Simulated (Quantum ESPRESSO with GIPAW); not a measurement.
# ¹⁹F NMR spectrum of ZnF₂, calculated

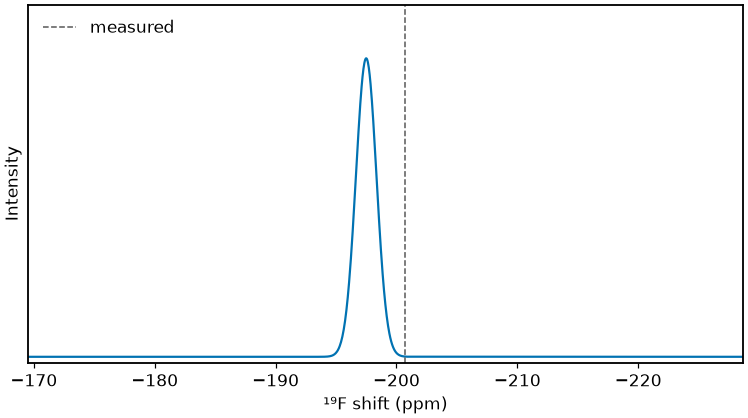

ZnF₂, tetragonal, space group P4₂/mnm (No. 136). The magnetic shielding tensors come from a GIPAW calculation (LDA, Quantum ESPRESSO), after the atoms had been relaxed with PBE in the given cell. A straight line, fitted to 10 measured shifts of other solids with a scatter of 8.4 ppm, turns shielding into shift; the zero is CFCl₃. The spectrum is drawn from the tensors for spinning at 40 kHz in 9.4 T, with lines 2.0 ppm wide; couplings between nuclei are left out.

All F atoms are equivalent, each with three Zn at 2.01 to 2.04 Å.

Measured shift (dashed): −200.7 ppm, in “NMR parameters in alkali, alkaline earth and rare earth fluorides from first principle calculations” (2011, arXiv:1105.1645), which quotes earlier work. The calculation misses it by 3.2 ppm.

Measured cost of this study's runs, whether or not they are used above (LDA, ZnF2, 6 atoms, k-mesh 5×5×7, cutoff 55 Ry), all on 4 MPI ranks of Intel Xeon 6975P-C (Granite Rapids), shared host:

| program | run | wall time |
| --- | --- | --- |
| Quantum ESPRESSO's pw.x | SCF | 10 s |
| Quantum ESPRESSO's gipaw.x | NMR shieldings | 2.5 min |

Each time is that of one step. Some steps read the files of earlier runs, which need not all be listed here.

[This study's Quantum ESPRESSO runs used a patched development version (8.0dev).]
